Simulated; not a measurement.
# AlNi3 (charge +10): single-point calculation

System: AlNi3 (Pm-3m, 4 atoms in the cell, total charge +10).
Method: DFT, PBE, plane waves, PAW, spin-polarised.

The structure derives from a Materials Project entry. Some settings of this run were made unusual or wrong on purpose. Figures and captions count atoms from 1; the log counts them from 0 in places.

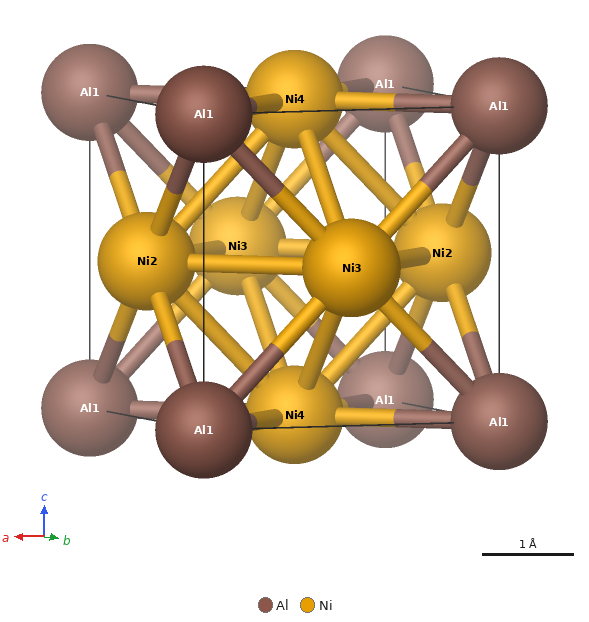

The structure (ball-and-stick view of the cell of the calculation, seen at an oblique angle; atoms are numbered from 1 in the order of the input).

Input file:
```yaml
crystal:
  lattice:
    - [3.4842347176, 0.0, 0.0]
    - [0.0, 3.4842347176, 0.0]
    - [0.0, 0.0, 3.4842347176]
  atoms:
    - { symbol: Al, position: [0.0, 0.0, 0.0] }
    - { symbol: Ni, position: [0.0, 0.5, 0.5], spin: 0.29 }
    - { symbol: Ni, position: [0.5, 0.0, 0.5], spin: 0.29 }
    - { symbol: Ni, position: [0.5, 0.5, 0.0], spin: 0.29 }
basis:
  ecutwfc: 420
kpoints:
  mp_grid: { grid: [12, 12, 12] }
hamiltonian:
  xc: pbe
scf:
  occupations: { method: gaussian, width: 0.1 }
  max_iter: 75
output:
  forces: true
  eigenvalues: true
  stress: true
magnetization:
  spin_polarized: true
total_charge: 10
```

Run on 1 thread of AMD EPYC (Zen 5), 64 GiB of memory available, shared host.

Run as:
```bash
dft run input.yaml --threads 1 --pin off --max-ram 2560MiB --backend cpu --events-out ev --progress --plain --runs-dir out
```

Output:
```
Engine: dft, x86_64-unknown-linux-gnu
Pseudopotentials: kind: paw
Pseudopotential: Al, paw, valence charge 3, recommended cutoff 420 eV (normal), Al.paw
Pseudopotential: Ni, paw, valence charge 18, recommended cutoff 420 eV (normal), Ni.paw
Functional definition: PBE
  parameter kappa = 0.804
  parameter beta = 0.06672455060314922
  exchange = pbe_x(kappa = kappa, mu = beta*pi^2/3)
  correlation = pbe_c(beta = beta)
Crystal: 4 atoms, lattice volume = 42.298 Å³
Basis set: ecut = 420 eV, 799 PW (Γ), exchange–correlation on 48×48×48 points (8 copies of the dense FFT grid, shifted against one another)
Bands: 29, of which v1, the nominal top of the filled ones, is band 24 counted from 1 (23 counted from 0)
Symmetry: 48 space group operations
Space group: Pm-3m (ITA 221), of the structure as read, at distance tolerance 3.5e-5 Å
Magnetic group: BNS 221.92 (UNI 1594), of the structure as read, at distance tolerance 3.5e-5 Å
k-points: 84 of 1728
Non-local potential: Al, projectors of the file, l = 0: 2, l = 1: 2, l = 2: 1
Non-local potential: Ni, projectors of the file, l = 0: 3, l = 1: 2, l = 2: 3, l = 3: 1
PAW form: soft (Blöchl's): semilocal exchange-correlation on the pseudo side does not see the compensation charge
PAW one-centre angular grid: Al, 110 points (default); XC on 64 Gauss nodes
PAW one-centre angular grid: Ni, 590 points (default); XC on 64 Gauss nodes
Initial density: superposition of atomic densities (chi_scale 0.1, normalization cell)
Starting moments: Σ|m| = 0.87 μB on 3 of 4 sites
Initial wavefunctions: pseudopotential atomic-orbital guess
Functional: x = pbe(κ = 0.804, μ = 0.2195149727645171), c = pbe(β = 0.06672455060314922)
SCF iter   1: F=—  HF=-18384.691140 eV  |F-HF|=—  |Δ(HF+E_count)|=         —  Δρ=9.29e-1 (↑9.29e-1 ↓3.31e-1)  dr2=3.51e2  dr2_m=4.15e1  M=7.000 μB ∫|m|=7.009 μB  β_m=0.30  ethr=3.10e-3  ⟨swp⟩=5.0  Hψ=21989  notcnv=0
Mixer restart at iter 1: flushing history
preconditioner: auto → Kerker (q_TF=auto, 2.777 Å⁻¹)  [metal: Δε(μ)=0.001 eV  Ē_g=14.256 eV  σ=0.100 eV  W_gap=0.00  n_scr=18 (ndim 8)  ℏωp=27.4 eV  f_vac=0.000  D(μ)=13.65/eV (n_scr^D=304)]
spin=Collinear: Kerker preconditioning applied to the charge; magnetization (m = ρ↑ − ρ↓) channel mixes plain (no charge-response kernel on spin).
SCF iter   2: F=—  HF=-18272.901712 eV  |F-HF|=—  |Δ(HF+E_count)|=    1.12e2  Δρ=6.26e-1 (↑6.26e-1 ↓2.30e-1)  dr2=1.89e2  dr2_m=1.87e1  M=7.000 μB ∫|m|=7.006 μB  β_m=0.59  ethr=3.10e-3  ⟨swp⟩=3.8  Hψ=14638  notcnv=0
SCF iter   3: F=—  HF=-18213.855826 eV  |F-HF|=—  |Δ(HF+E_count)|=    5.90e1  Δρ=1.04e-1 (↑7.89e-2 ↓1.04e-1)  dr2=1.12e1  dr2_m=3.99e-1  M=7.287 μB ∫|m|=7.362 μB  β_m=0.69  ethr=3.10e-3  ⟨swp⟩=5.1  Hψ=14710  notcnv=0  defer=5
SCF iter   4: F=—  HF=-18212.113937 eV  |F-HF|=—  |Δ(HF+E_count)|=    1.74e0  Δρ=5.42e-2 (↑5.42e-2 ↓3.66e-2)  dr2=5.96e0  dr2_m=1.30e-1  M=7.377 μB ∫|m|=7.440 μB  β_m=0.85  ethr=3.10e-3  ⟨swp⟩=3.7  Hψ=13067  notcnv=0  defer=114
SCF iter   5: F=—  HF=-18214.354952 eV  |F-HF|=—  |Δ(HF+E_count)|=    2.24e0  Δρ=1.38e-1 (↑6.32e-2 ↓1.38e-1)  dr2=8.15e0  dr2_m=6.95e-1  M=8.132 μB ∫|m|=8.251 μB  β_m=0.66  ethr=3.10e-3  ⟨swp⟩=4.4  Hψ=31546  notcnv=0  defer=124
automatic band count: the SCF goes on with 34 bands, as 29 were too few: the levels above may hold too much charge
SCF iter   6: F=—  HF=-18212.676450 eV  |F-HF|=—  |Δ(HF+E_count)|=    1.68e0  Δρ=8.87e-2 (↑4.18e-2 ↓8.87e-2)  dr2=3.67e0  dr2_m=2.65e-1  M=8.167 μB ∫|m|=8.294 μB  β_m=0.83  ethr=3.10e-3  ⟨swp⟩=2.4  Hψ=10486  notcnv=0  defer=554
SCF iter   7: F=—  HF=-18211.430299 eV  |F-HF|=—  |Δ(HF+E_count)|=    1.25e0  Δρ=6.96e-3 (↑6.13e-3 ↓6.96e-3)  dr2=4.83e-2  dr2_m=5.23e-3  M=7.989 μB ∫|m|=8.139 μB  β_m=0.91  ethr=3.10e-3  ⟨swp⟩=3.1  Hψ=10760  notcnv=0  defer=554
SCF iter   8: F=—  HF=-18211.434352 eV  |F-HF|=—  |Δ(HF+E_count)|=   4.05e-3  Δρ=1.06e-2 (↑4.54e-3 ↓1.06e-2)  dr2=6.28e-2  dr2_m=4.06e-3  M=7.919 μB ∫|m|=8.087 μB  β_m=0.91  ethr=1.03e-4  ⟨swp⟩=2.5  Hψ=11659  notcnv=0  defer=560
SCF iter   9: F=—  HF=-18211.422718 eV  |F-HF|=—  |Δ(HF+E_count)|=   1.16e-2  Δρ=2.39e-3 (↑2.39e-3 ↓2.29e-3)  dr2=4.48e-3  dr2_m=1.70e-4  M=7.937 μB ∫|m|=8.112 μB  β_m=0.96  ethr=1.03e-4  ⟨swp⟩=2.0  Hψ=8832  notcnv=0  defer=555
SCF iter  10: F=—  HF=-18211.420996 eV  |F-HF|=—  |Δ(HF+E_count)|=   1.72e-3  Δρ=8.63e-4 (↑2.57e-4 ↓8.63e-4)  dr2=3.08e-4  dr2_m=4.74e-5  M=7.960 μB ∫|m|=8.131 μB  β_m=0.98  ethr=9.54e-6  ⟨swp⟩=2.2  Hψ=7863  notcnv=0  defer=558
SCF iter  11: F=—  HF=-18211.421030 eV  |F-HF|=—  |Δ(HF+E_count)|=   3.39e-5  Δρ=2.99e-4 (↑1.54e-4 ↓2.99e-4)  dr2=5.69e-5  dr2_m=2.45e-6  M=7.960 μB ∫|m|=8.131 μB  β_m=0.99  ethr=6.55e-7  ⟨swp⟩=2.3  Hψ=7298  notcnv=0  defer=558
SCF iter  12: F=—  HF=-18210.331445 eV  |F-HF|=—  |Δ(HF+E_count)|=    1.09e0  Δρ=3.71e-4 (↑3.71e-4 ↓3.48e-4)  dr2=5.12e-5  dr2_m=3.65e-7  M=7.958 μB ∫|m|=8.129 μB  β_m=0.99  ethr=1.21e-7  ⟨swp⟩=3.0  Hψ=10244  notcnv=0  defer=557
SCF iter  13: F=—  HF=-18210.331434 eV  |F-HF|=—  |Δ(HF+E_count)|=   1.04e-5  Δρ=2.51e-4 (↑2.51e-4 ↓2.04e-4)  dr2=1.70e-5  dr2_m=6.82e-7  M=7.958 μB ∫|m|=8.128 μB  β_m=0.99  ethr=1.09e-7  ⟨swp⟩=1.0  Hψ=5714  notcnv=0  defer=557
SCF iter  14: F=—  HF=-18210.331431 eV  |F-HF|=—  |Δ(HF+E_count)|=   3.21e-6  Δρ=1.01e-4 (↑1.01e-4 ↓1.01e-4)  dr2=4.82e-6  dr2_m=2.00e-8  M=7.957 μB ∫|m|=8.128 μB  β_m=0.91  ethr=3.63e-8  ⟨swp⟩=1.1  Hψ=5731  notcnv=0  defer=557
SCF iter  15: F=—  HF=-18210.331430 eV  |F-HF|=—  |Δ(HF+E_count)|=   1.50e-6  Δρ=4.33e-5 (↑4.33e-5 ↓3.59e-5)  dr2=6.06e-7  dr2_m=1.40e-8  M=7.957 μB ∫|m|=8.128 μB  β_m=0.95  ethr=1.03e-8  ⟨swp⟩=2.5  Hψ=7553  notcnv=0  defer=557
SCF iter  16: F=-18210.331429 eV  HF=-18210.331429 eV  |F-HF|=6.44e-10  |Δ(HF+E_count)|=   1.92e-7  Δρ=3.98e-6 (↑1.71e-6 ↓3.98e-6)  dr2=1.94e-9  dr2_m=1.38e-9  M=7.957 μB ∫|m|=8.128 μB  ethr=2.13e-10  ⟨swp⟩=8.1  Hψ=26278  notcnv=0
SCF 1 converged in 16 iterations: F = -18210.331429 eV  dr2 = 1.94e-9
  greatest PAW one-centre occupation: 1.000 electrons in one spin orbital (limit 2), on the Ni atom at site 3 (counted from 0), in its partial waves of l = 0
Bands: 34, of which v1, the nominal top of the filled ones, is band 24 counted from 1 (23 counted from 0)
Symmetry: 8 space group operations
k-points: 266 of 1728
Initial density: read from a saved state, or passed on in memory by an earlier SCF of this step, an earlier step, the calling program or the single point that the run made first
Starting moments: Σ|m| = 0.87 μB on 3 of 4 sites; this step starts from the density that it was given
Initial wavefunctions: those read from a saved state, or passed on in memory by an earlier step or the calling program
iter 1 solved again at ethr=4.13e-12 eV; its pass at ethr=2.13e-6 eV (dr2=1.94e-9 eV) is discarded
SCF iter   1: F=—  HF=-18210.331429 eV  |F-HF|=—  |Δ(HF+E_count)|=         —  Δρ=3.98e-6 (↑1.71e-6 ↓3.98e-6)  dr2=1.94e-9  dr2_m=1.38e-9  M=7.957 μB ∫|m|=8.128 μB  ethr=4.13e-12  ⟨swp⟩=1.0  Hψ=79736  notcnv=0
preconditioner: auto → none  [metal: Δε(μ)=0.006 eV  Ē_g=7.994 eV  σ=0.100 eV  W_gap=0.03  n_scr=18 (ndim 8)  ℏωp=27.4 eV  f_vac=0.173  D(μ)=4.84/eV (n_scr^D=80)]
SCF iter   2: F=-18210.331429 eV  HF=-18210.331429 eV  |F-HF|=5.78e-9  |Δ(HF+E_count)|=   1.38e-9  Δρ=3.50e-6 (↑1.59e-6 ↓3.50e-6)  dr2=5.72e-9  dr2_m=4.52e-10  M=7.957 μB ∫|m|=8.128 μB  ethr=4.13e-12  ⟨swp⟩=1.7  Hψ=67525  notcnv=0
SCF 2 converged in 2 iterations: F = -18210.331429 eV  dr2 = 5.72e-9
  greatest PAW one-centre occupation: 1.000 electrons in one spin orbital (limit 2), on the Ni atom at site 2 (counted from 0), in its partial waves of l = 0
SCF converged after 16 iterations
Magnetization: 7.9570 μB (27.4785 up, 19.5215 down)
Absolute magnetization: 8.1292 μB (∫|ρ↑−ρ↓|, with the PAW one-centre terms)
Spin contamination: 0.1146 ħ² per cell (⟨S²⟩ above its minimum at these occupations)
Per-site moments (μB) at R_I (Å): [(-0.03054990976967085, 1.016286973374979), (2.6677028511052048, 1.016286973374979), (2.667702851105204, 1.016286973374979), (2.6677028511052026, 1.016286973374979)]
Free energy (F): -18210.331429 eV
Harris-Foulkes:  -18210.331429 eV  (|F-HF|=6.44e-10)
Internal energy: -18210.307220 eV  (E = F + TS)
E sigma→0 (E₀):  -18210.319325 eV
Entropy (-TS):   -0.024209 eV (-6.052 meV/atom)
Fermi energy:    13.273999 eV
--- Per-component energies (eV) ---
  E_band       = -1211.292044
  E_kinetic    = 699.448674
  E_local      = -11412.354384  (includes V_loc(G=0)·N_el)
  E_nonlocal   = 1737.310357
  E_hartree    = 4689.763166
  E_xc         = -205.239370
  E_vxc        = -240.258419  (∫ρ·V_xc dr)
  E_paw        = -5237.599868  (= ΣΔE_a)
  E_vpaw       = -1374.964380  (= ΣTr[D̂ρ^β])
  E_aug_tail   = 0.001632  (compensation charges beyond the density's cutoff)
  E_ewald      = -8481.637426
  E_smearing   = -0.024209  (= −TS)
  E_closure    = 0.000000  (closes the sum)
  E_deformation_potential = 271.473757  (in the stress; not in F)
  Σ components = -18210.331429   (vs F -18210.331429, Δ=0.00e0)
--- Forces (eV/Å), atoms counted from 1 ---
  atom   1  Al    -0.00000000     0.00000000     0.00000000
  atom   2  Ni     0.00000000     0.00000000     0.00000000
  atom   3  Ni     0.00000000    -0.00000000     0.00000000
  atom   4  Ni     0.00000000     0.00000000    -0.00000000
  max |Σ_I F_I| component: 2.24e-28 eV/Å
--- Stress (GPa, compression-positive) ---
      317.893147       0.000000       0.000000
       -0.000000     317.893147       0.000000
        0.000000       0.000000     317.893147
  P = ⅓ Tr σ = 317.8931 GPa (3178.931 kbar)
--- Band table (eV; the first three rows and the last of 168) ---
  k-point 0 ↑: bands = ["-92.8872", "-92.8572", "-92.8572", "-52.8585", "-52.8585", "-52.8585", "-52.7882", "-52.7882", "-52.7882", "-52.7438", "-52.7438", "-52.7438", "8.9319", "9.4834", "9.4834", "9.4834", "9.8802", "9.8802", "9.9747", "10.3793", "10.3793", "10.3793", "10.7631", "10.7631", "11.4675", "11.6030", "11.6030", "11.6030", "21.1890", "21.1890", "21.1890", "25.1098", "25.1098", "26.5387"]
  k-point 1 ↑: bands = ["-92.8868", "-92.8577", "-92.8572", "-52.8575", "-52.8575", "-52.8567", "-52.7886", "-52.7886", "-52.7884", "-52.7458", "-52.7446", "-52.7446", "8.9586", "9.4947", "9.5028", "9.5028", "9.8847", "9.9071", "10.0636", "10.3674", "10.3777", "10.3777", "10.7454", "10.7633", "11.4498", "11.5573", "11.5573", "11.6027", "20.4237", "21.3102", "21.3102", "25.1556", "25.6592", "26.9362"]
  k-point 2 ↑: bands = ["-92.8854", "-92.8590", "-92.8572", "-52.8543", "-52.8543", "-52.8511", "-52.7894", "-52.7894", "-52.7885", "-52.7517", "-52.7469", "-52.7469", "9.0363", "9.5283", "9.5615", "9.5615", "9.8953", "9.9854", "10.3106", "10.3336", "10.3747", "10.3747", "10.7157", "10.7630", "11.3984", "11.4300", "11.4300", "11.6028", "18.9588", "21.6688", "21.6688", "25.2930", "26.1624", "28.4410"]
  k-point 83 ↓: bands = ["-89.4541", "-89.4541", "-89.4541", "-49.5429", "-49.5209", "-49.5209", "-49.5209", "-49.4103", "-49.4103", "-49.4103", "-49.3778", "-49.3778", "12.0756", "12.0756", "12.0756", "12.0820", "12.8706", "12.8706", "12.8706", "14.0464", "14.0464", "14.0464", "14.2141", "14.2141", "14.3148", "14.3148", "14.3148", "18.9569", "18.9569", "18.9569", "19.1260", "22.3175", "22.3175", "22.3175"]
```

Outcome:

```csv
quantity,value
outcome,converged
space group (tolerance 0.01 Å),Pm-3m (221)
electrons treated,47
free energy,−18210.3314 eV
Fermi energy,13.274 eV
gap on the k-point mesh,none (metallic)
net moment of the cell,7.96 μB
integrated absolute moment,8.13 μB
pressure,317.89 GPa
largest force (length of the vector),under 0.001 eV/Å
wall time,20 s
peak memory,0.8 GiB
```

What went wrong:

The input was spoiled on purpose: a charge that the system can't hold (`total_charge`). The cell cannot bind or give up so many electrons; the background charge dominates. The run converged all the same; its numbers are those of the faulty input and shouldn't be used. Notes on the run: the search outside the symmetry group is no proof of a minimum.
